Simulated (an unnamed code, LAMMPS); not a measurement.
**What do other settings change for glassy Ca3Al2Si3O12 (120 atoms)?**

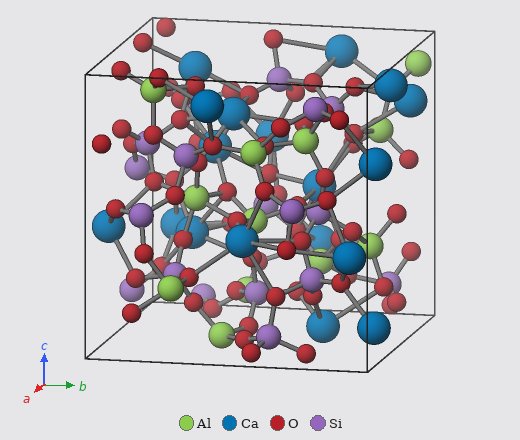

The cell (aluminium green, calcium blue, oxygen red, silicon purple). Bonds to atoms that aren't drawn are left out. Some periodic images of atoms are drawn too.

Density of this cell: 2.83 g/cm³. The cell holds 120 atoms: 12 Al, 18 Ca, 72 O and 18 Si. Cell: a = 11.667 Å, b = 11.667 Å, c = 11.667 Å, α = 90.0°, β = 90.0°, γ = 90.0°. 120 atoms (12 Al, 18 Ca, 72 O, 18 Si) placed at random at 2.84 g/cm³, melted at 4500 K for 20 ps at fixed volume with the Morse and Coulomb pair potential with partial charges (Pedone, Malavasi, Menziani, Cormack and Segre, J. Phys. Chem. B 110, 11780 (2006)). Quenched from 4500 K to 300 K at 10 K/ps and fixed volume, held 20 ps at zero pressure.

Geometry: as built.

Reference run: Kohn-Sham DFT, PBE, PAW (set soft_2), plane waves (unnamed code), cutoff 420 eV, Γ point, fixed occupations.

- r.m.s. force component: 1.515 eV/Å
- pressure: 5.828 GPa
- gap (highest filled to lowest empty level): 3.102 eV
- SCF cycles: 9
- time: 29 s on 4 threads of Arm Neoverse V2, shared host

Variants, in no order:
A. functional revPBE
B. charge -1 (smearing 0.025 eV, spin polarised)
C. dispersion D3(BJ)+ATM
D. k-mesh 2×2×2
E. functional r2SCAN (500 eV)

**Question.** Rank the variants by how far their forces lie from the reference's, least first.

D, C, A, B, E.

```csv
variant,"Δ force, r.m.s. (meV/Å)",share of r.m.s. force (%)
D. k-mesh 2×2×2,2.36,0.156
C. dispersion D3(BJ)+ATM,6.66,0.439
A. functional revPBE,44.7,2.95
"B. charge -1 (smearing 0.025 eV, spin polarised)",68.3,4.51
E. functional r2SCAN (500 eV),151,9.98
```

[Logs are printed without paths, hosts, clocks, repeated set-up lines and the standing remarks that a program may print on its own settings, such as how far it seeks lower states.]

[Hosts, paths, dates, database ids (printed as entryN), source tags and the programs' standing remarks are cut or masked in the printed files.]
